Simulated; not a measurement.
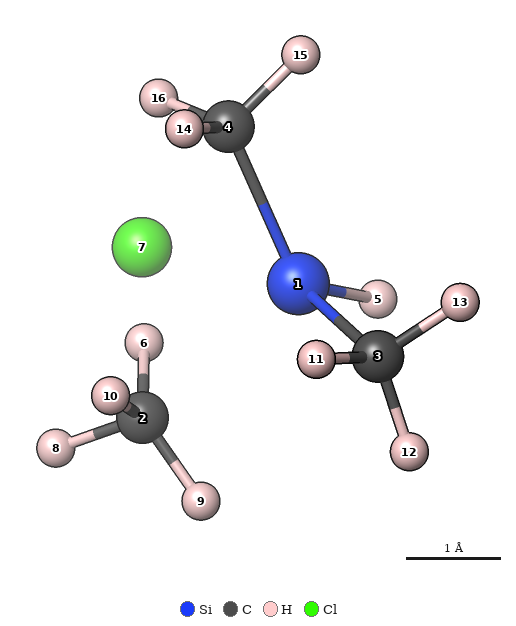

Figure 1. The starting structure (ball-and-stick view, seen at a tilt; atoms are numbered from 1 in the order of the input).

**C3H11ClSi: geometry relaxation**

The run: geometry relaxation of C3H11ClSi. Method and program: RKS PBE0-D4/def2-SVP.

The input holds or restrains some coordinates. Forces given for the steps count only the free coordinates. Figures and captions count atoms from 1; the log counts them from 0 in places.

The program's output:
```
Functional definition: PBE0
  name "PBE0"
  cite "Adamo & Barone, J. Chem. Phys. 110, 6158 (1999) doi:10.1063/1.478522"
  cite "Perdew, Burke & Ernzerhof, Phys. Rev. Lett. 77, 3865 (1996) doi:10.1103/PhysRevLett.77.3865"
  parent pbe
  parameter a = 0.25
  parameter kappa = 0.804
  parameter beta = 0.06672455060314922
  exchange = (1 - a)*pbe_x(kappa = kappa, mu = beta*pi^2/3) + a*exact_x
  correlation = pbe_c(beta = beta)
1444 factors; integrals over basis functions are off by at most 4.0e-4 eV
mean field evaluation 1: about -23660.1208 eV, gradient 6.4e1 eV
mean field evaluation 2: about -23658.9336 eV, gradient 6.4e1 eV
mean field evaluation 4: about -23669.7232 eV, gradient 1.8e0 eV
mean field evaluation 8: about -23669.7444 eV, gradient 1.1e-1 eV
mean field evaluation 16: about -23669.7444 eV, gradient 1.8e-5 eV
mean field -23669.74438299 eV, -869.8470621459 hartree, gradient 1.8e-5 eV, S^2 0.000000; 0 other end points of the search recorded, 0 dependent functions left out
the calculation of the forces begins
reference -23669.74441287 eV, -869.8470632440 hartree; 30, 30 occupied and 103, 103 virtual orbitals, 1444 factors
relax step   1: F+E_penalty+E_count = -23670.05164025 eV  Δ(F+E_penalty+E_count) = +0.000e0 eV  max|allowed force component| = 1.123e0 eV/Å  Δτ_max = 0.0000 Å  (27 SCF iters, accepted)
  distance Si 0 - Cl 6 held at 3.025984 Å   reaction = -3.4335e-1 eV/Å
  distance C 1 - H 5 held at 1.272049 Å   reaction = -6.7754e-1 eV/Å
  distance Si 0 - C 1 held at 2.189469 Å   reaction = +1.0807e0 eV/Å
  distance H 5 - Cl 6 held at 1.725045 Å   reaction = +6.5872e-1 eV/Å
these checks for a lower state are left out or cut short: starts, cluster_reference, orbital_swaps, neighbouring_geometries, increment
1444 factors; integrals over basis functions are off by at most 3.9e-4 eV
mean field -23669.85247408 eV, -869.8510344203 hartree, gradient 1.3e-5 eV, S^2 0.000000; 0 other end points of the search recorded, 0 dependent functions left out
the calculation of the forces begins
reference -23669.85250383 eV, -869.8510355134 hartree; 30, 30 occupied and 103, 103 virtual orbitals, 1444 factors
relax step   2: F+E_penalty+E_count = -23670.16074119 eV  Δ(F+E_penalty+E_count) = -1.091e-1 eV  max|allowed force component| = 3.232e-1 eV/Å  Δτ_max = 0.1058 Å  (28 SCF iters, accepted)
  distance Si 0 - Cl 6 held at 3.025984 Å   reaction = -4.5046e-2 eV/Å
  distance C 1 - H 5 held at 1.272049 Å   reaction = -9.6542e-1 eV/Å
  distance Si 0 - C 1 held at 2.189469 Å   reaction = +9.3110e-1 eV/Å
  distance H 5 - Cl 6 held at 1.725045 Å   reaction = +4.2515e-1 eV/Å
these checks for a lower state are left out or cut short: starts, cluster_reference, orbital_swaps, neighbouring_geometries, increment
1444 factors; integrals over basis functions are off by at most 3.9e-4 eV
mean field -23669.86207484 eV, -869.8513872416 hartree, gradient 1.5e-5 eV, S^2 0.000000; 0 other end points of the search recorded, 0 dependent functions left out
the calculation of the forces begins
reference -23669.86210448 eV, -869.8513883310 hartree; 30, 30 occupied and 103, 103 virtual orbitals, 1444 factors
relax step   3: F+E_penalty+E_count = -23670.17099919 eV  Δ(F+E_penalty+E_count) = -1.026e-2 eV  max|allowed force component| = 6.248e-2 eV/Å  Δτ_max = 0.0417 Å  (27 SCF iters, accepted)
  distance Si 0 - Cl 6 held at 3.025984 Å   reaction = -8.6237e-3 eV/Å
  distance C 1 - H 5 held at 1.272049 Å   reaction = -9.7643e-1 eV/Å
  distance Si 0 - C 1 held at 2.189469 Å   reaction = +1.0061e0 eV/Å
  distance H 5 - Cl 6 held at 1.725045 Å   reaction = +4.1721e-1 eV/Å
these checks for a lower state are left out or cut short: starts, cluster_reference, orbital_swaps, neighbouring_geometries, increment
1444 factors; integrals over basis functions are off by at most 3.9e-4 eV
mean field evaluation 32: about -23669.8621 eV, gradient 5.9e-1 eV
mean field -23669.86323026 eV, -869.8514297024 hartree, gradient 2.3e-5 eV, S^2 0.000000; 0 other end points of the search recorded, 0 dependent functions left out
the calculation of the forces begins
reference -23669.86325990 eV, -869.8514307918 hartree; 30, 30 occupied and 103, 103 virtual orbitals, 1444 factors
relax step   4: F+E_penalty+E_count = -23670.17215430 eV  Δ(F+E_penalty+E_count) = -1.155e-3 eV  max|allowed force component| = 2.828e-2 eV/Å  Δτ_max = 0.0159 Å  (22 SCF iters, accepted)
```

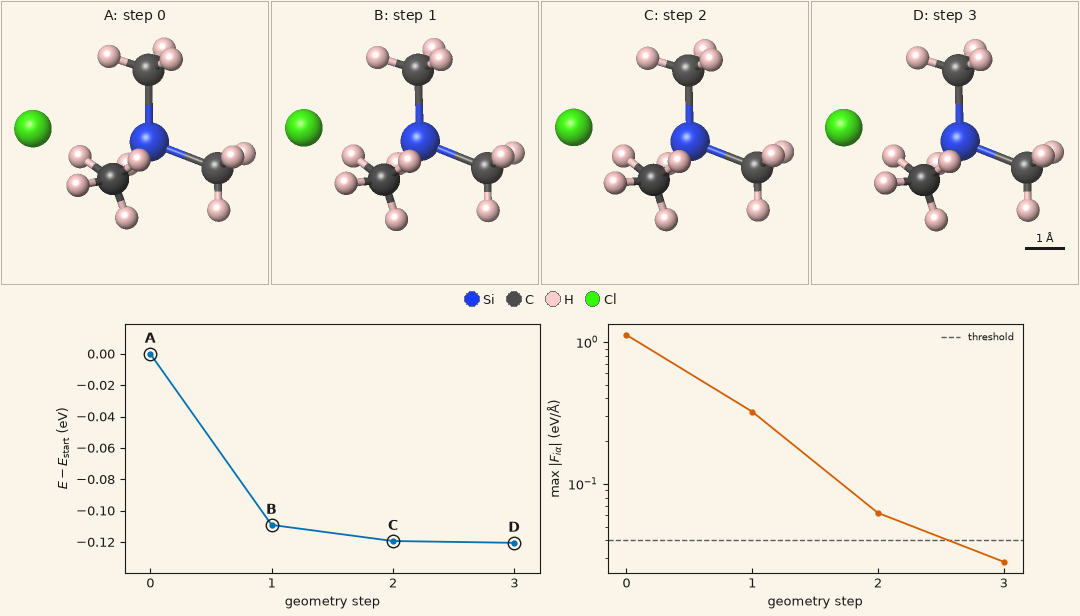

Figure 2. Frames of the restrained relaxation (ball-and-stick view, seen at a tilt) above the curves, on which the letters mark them (the first geometry is step 0 here and step 1 in the log).

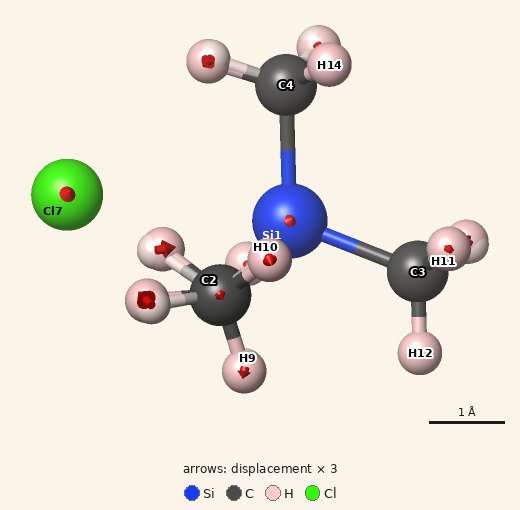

Figure 3. Start (faint) and end (solid) with the displacements as red arrows, magnified 3 times (ball-and-stick view, seen at a tilt). The two geometries are laid on each other by the best rigid fit. Over 3 geometry steps the energy falls by 0.121 eV. The largest force component goes from 1.1 to 0.028 eV/Å. H8 moves most after the best rigid fit: 0.13 Å. Largest moves by element: H 0.13 Å, Cl 0.08 Å, Si 0.05 Å, C 0.04 Å. Distances before and after: Si1–C4 1.890 → 1.856 Å, Si1–C3 1.910 → 1.876 Å, Si1–H5 1.451 → 1.479 Å, C4–H16 1.084 → 1.099 Å. Among the angles that change: H6–C2–H8 80.8° → 76.2°, H8–C2–H10 102.9° → 105.9°, H8–C2–H9 104.0° → 106.9°. (Atoms are counted from 1 in the order of the input.)

```
  distance Si 0 - Cl 6 held at 3.025984 Å   reaction = +1.7559e-3 eV/Å
  distance C 1 - H 5 held at 1.272049 Å   reaction = -9.5866e-1 eV/Å
  distance Si 0 - C 1 held at 2.189469 Å   reaction = +1.0685e0 eV/Å
  distance H 5 - Cl 6 held at 1.725045 Å   reaction = +4.0969e-1 eV/Å
1444 factors; integrals over basis functions are off by at most 3.9e-4 eV
mean field -23669.86323026 eV, -869.8514297024 hartree, gradient 2.3e-5 eV, S^2 0.000000; 1 other end points of the search recorded, 0 dependent functions left out
the calculation of the forces begins
reference -23669.86325990 eV, -869.8514307918 hartree; 30, 30 occupied and 103, 103 virtual orbitals, 1444 factors
Total energy: -23670.17218394 eV, -869.8627835410 hartree
Atom 0 at    -0.264966     0.038664    -0.569878 Å, force    -0.179296     0.125970     1.052627 eV/Å
Atom 1 at    -0.574058     0.292873     1.582705 Å, force     0.122663    -0.922552    -0.520592 eV/Å
Atom 2 at    -0.387795    -1.833228    -0.577726 Å, force     0.003749    -0.003658    -0.002571 eV/Å
Atom 3 at     1.449357     0.603060    -1.001788 Å, force     0.001294     0.009400     0.004708 eV/Å
Atom 4 at    -1.433236     0.620166    -1.265756 Å, force     0.013832    -0.004567    -0.000351 eV/Å
Atom 5 at    -0.540719     1.356643     0.886007 Å, force     0.019842     1.174305    -0.691578 eV/Å
Atom 6 at    -0.550821     2.946577     0.216834 Å, force     0.004100    -0.377791     0.166207 eV/Å
Atom 7 at    -0.622881     1.100766     2.333864 Å, force     0.004482    -0.009896     0.006223 eV/Å
Atom 8 at    -1.505747    -0.283059     1.673015 Å, force     0.013265     0.012123    -0.007633 eV/Å
Atom 9 at     0.303352    -0.315018     1.850984 Å, force    -0.009651     0.009445     0.004320 eV/Å
Atom 10 at     0.394915    -2.308475     0.033476 Å, force    -0.007389    -0.001844    -0.007620 eV/Å
Atom 11 at    -1.371333    -2.188453    -0.234153 Å, force     0.011606     0.002026    -0.003875 eV/Å
Atom 12 at    -0.255888    -2.178215    -1.617764 Å, force    -0.001142    -0.004559     0.006073 eV/Å
Atom 13 at     2.203806    -0.019862    -0.496778 Å, force    -0.000544     0.013381    -0.008144 eV/Å
Atom 14 at     1.594109     0.507696    -2.090670 Å, force    -0.000435    -0.005993     0.006521 eV/Å
Atom 15 at     1.561903     1.659865    -0.722471 Å, force     0.003622    -0.015791    -0.004314 eV/Å
Dipole moment:     0.184986    -1.254704     0.079240 e Å
```

Trajectory as extended XYZ (Å, eV, eV/Å), 4 frames, from step=1 to step=4:
```
16
Properties=species:S:1:pos:R:3:forces:R:3 step=1 energy=-23670.05164
Si   -0.3017    0.0600   -0.5912    1.0315  -0.3735   1.2925
C    -0.5593    0.3238    1.5670    0.0408  -0.7345  -0.5841
C    -0.4017   -1.8474   -0.5888   -0.0179   0.8986   0.2286
C     1.4622    0.5989   -1.0040   -0.7460  -0.1133   0.2804
H    -1.4556    0.6103   -1.2776   -0.4043   0.2534  -0.2311
H    -0.5607    1.4329    0.9441    0.0327   0.9849  -0.8001
Cl   -0.6119    2.9727    0.1681    0.0404  -0.4292   0.2541
H    -0.6204    1.0080    2.4265   -0.0086   0.3913  -0.1067
H    -1.4618   -0.2743    1.6420   -0.4525  -0.3076   0.0001
H     0.3132   -0.2809    1.7999    0.4470  -0.2995   0.0062
H     0.3622   -2.3020    0.0361    0.4101  -0.1246   0.3022
H    -1.3655   -2.2036   -0.2375   -0.5156  -0.1185   0.1582
H    -0.2653   -2.2383   -1.5928    0.0824  -0.0622  -0.6060
H     2.2054   -0.0265   -0.5148    0.1793  -0.4178   0.2469
H     1.6355    0.5389   -2.0743   -0.0161  -0.0802  -0.5906
H     1.6254    1.6275   -0.7028   -0.1032   0.5327   0.1497
16
Properties=species:S:1:pos:R:3:forces:R:3 step=2 energy=-23670.16074
Si   -0.2712    0.0402   -0.5854    0.1289  -0.0232   1.1571
C    -0.5682    0.2961    1.5687    0.0824  -0.8505  -0.1995
C    -0.3983   -1.8443   -0.5782    0.0404   0.3232   0.0222
C     1.4582    0.6125   -1.0051   -0.2589  -0.0982   0.1197
H    -1.4388    0.6224   -1.2637   -0.0997   0.0485  -0.0956
H    -0.5449    1.3667    0.8822   -0.0037   1.1612  -0.6694
Cl   -0.5687    2.9487    0.1948    0.0148  -0.3936   0.1877
H    -0.6193    1.0825    2.3514    0.0373  -0.0478  -0.2280
H    -1.4927   -0.2874    1.6830   -0.0182   0.0043  -0.1059
H     0.3077   -0.3114    1.8415    0.0459   0.0014  -0.0549
H     0.3778   -2.3071    0.0446    0.0885  -0.0501   0.0493
H    -1.3797   -2.1923   -0.2312   -0.0939  -0.0061   0.0234
H    -0.2629   -2.2059   -1.6074    0.0203  -0.0413  -0.1294
H     2.2010   -0.0249   -0.5080    0.0726  -0.0822   0.0265
H     1.6148    0.5475   -2.0903   -0.0011  -0.0318  -0.1267
H     1.5850    1.6566   -0.6971   -0.0553   0.0863   0.0234
16
Properties=species:S:1:pos:R:3:forces:R:3 step=3 energy=-23670.17100
Si   -0.2703    0.0375   -0.5681   -0.1019   0.1056   0.9908
C    -0.5703    0.2977    1.5850    0.0846  -0.9504  -0.4567
C    -0.3847   -1.8354   -0.5851   -0.0327   0.0160   0.0451
C     1.4457    0.5981   -1.0001   -0.0108   0.0374   0.0260
H    -1.4366    0.6177   -1.2686    0.0060  -0.0021   0.0203
H    -0.5411    1.3596    0.8853    0.0350   1.1892  -0.6937
Cl   -0.5483    2.9479    0.2122   -0.0029  -0.3859   0.1712
H    -0.6246    1.1093    2.3353    0.0003  -0.0625  -0.0531
H    -1.5005   -0.2830    1.6766    0.0404   0.0380   0.0011
H     0.3081   -0.3072    1.8617   -0.0309   0.0381  -0.0322
H     0.3984   -2.3075    0.0287   -0.0195  -0.0046  -0.0160
H    -1.3690   -2.1877   -0.2404    0.0185  -0.0325  -0.0106
H    -0.2517   -2.1809   -1.6252   -0.0051   0.0162   0.0247
H     2.1970   -0.0317   -0.4979   -0.0059   0.0262  -0.0211
H     1.5910    0.5133   -2.0900   -0.0040  -0.0064   0.0228
H     1.5569    1.6524   -0.7093    0.0289  -0.0223  -0.0186
16
Properties=species:S:1:pos:R:3:forces:R:3 step=4 energy=-23670.17215
Si   -0.2650    0.0387   -0.5699   -0.1793   0.1260   1.0526
C    -0.5741    0.2929    1.5827    0.1227  -0.9226  -0.5206
C    -0.3878   -1.8332   -0.5777    0.0037  -0.0037  -0.0026
C     1.4494    0.6031   -1.0018    0.0013   0.0094   0.0047
H    -1.4332    0.6202   -1.2658    0.0138  -0.0046  -0.0004
H    -0.5407    1.3566    0.8860    0.0198   1.1743  -0.6916
Cl   -0.5508    2.9466    0.2168    0.0041  -0.3778   0.1662
H    -0.6229    1.1008    2.3339    0.0045  -0.0099   0.0062
H    -1.5057   -0.2831    1.6730    0.0133   0.0121  -0.0076
H     0.3034   -0.3150    1.8510   -0.0097   0.0094   0.0043
H     0.3949   -2.3085    0.0335   -0.0074  -0.0018  -0.0076
H    -1.3713   -2.1885   -0.2342    0.0116   0.0020  -0.0039
H    -0.2559   -2.1782   -1.6178   -0.0011  -0.0046   0.0061
H     2.2038   -0.0199   -0.4968   -0.0005   0.0134  -0.0081
H     1.5941    0.5077   -2.0907   -0.0004  -0.0060   0.0065
H     1.5619    1.6599   -0.7225    0.0036  -0.0158  -0.0043
```

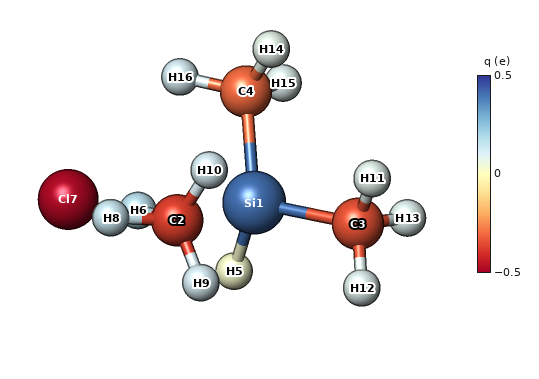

Figure 4. Mulliken charges, as the colour of each atom (ball-and-stick view, seen at a tilt; atoms are numbered from 1 in the order of the input). By element: Si +0.40, C −0.37 to −0.30, H +0.03 to +0.16 and Cl −0.48 e.

The run was set up as follows.

Input file:
```yaml
crystal:
  periodic: [false, false, false]
  atoms:
    - {symbol: Si, position_ang: [-0.301700, 0.060000, -0.591200]}
    - {symbol: C, position_ang: [-0.559300, 0.323800, 1.567000]}
    - {symbol: C, position_ang: [-0.401700, -1.847400, -0.588800]}
    - {symbol: C, position_ang: [1.462200, 0.598900, -1.004000]}
    - {symbol: H, position_ang: [-1.455600, 0.610300, -1.277600]}
    - {symbol: H, position_ang: [-0.560700, 1.432900, 0.944100]}
    - {symbol: Cl, position_ang: [-0.611900, 2.972700, 0.168100]}
    - {symbol: H, position_ang: [-0.620400, 1.008000, 2.426500]}
    - {symbol: H, position_ang: [-1.461800, -0.274300, 1.642000]}
    - {symbol: H, position_ang: [0.313200, -0.280900, 1.799900]}
    - {symbol: H, position_ang: [0.362200, -2.302000, 0.036100]}
    - {symbol: H, position_ang: [-1.365500, -2.203600, -0.237500]}
    - {symbol: H, position_ang: [-0.265300, -2.238300, -1.592800]}
    - {symbol: H, position_ang: [2.205400, -0.026500, -0.514800]}
    - {symbol: H, position_ang: [1.635500, 0.538900, -2.074300]}
    - {symbol: H, position_ang: [1.625400, 1.627500, -0.702800]}
basis:
  gaussian: {orbitals: def2-SVP}
hamiltonian: {xc: pbe0, dispersion: d4}
relax: {f_tol: 0.04, max_steps: 150, escape_saddle: false, constraints: [{distance: [0, 6]}, {distance: [1, 5]}, {distance: [0, 1]}, {distance: [5, 6]}]}
```

Launch command:
```bash
dft run in.yaml --threads 8 --pin off --events-out ev --progress --plain --max-ram 19148MiB
```

Summary:

```csv
quantity,value
outcome,converged under the restraints of the input
total energy,−23670.1722 eV
mean-field energy,−23669.8633 eV
dispersion energy,−0.3089 eV
SCF solution under orbital rotations,stable
"largest force (length of the vector) at the end, held atoms and coordinates included",1.363 eV/Å
dipole moment,6.10 D
hardware,"8 threads of Intel Xeon @ 2.50GHz, 180 GiB of memory available, shared host"
wall time,52 s (CPU time 2 min)
peak memory,0.36 GiB
```
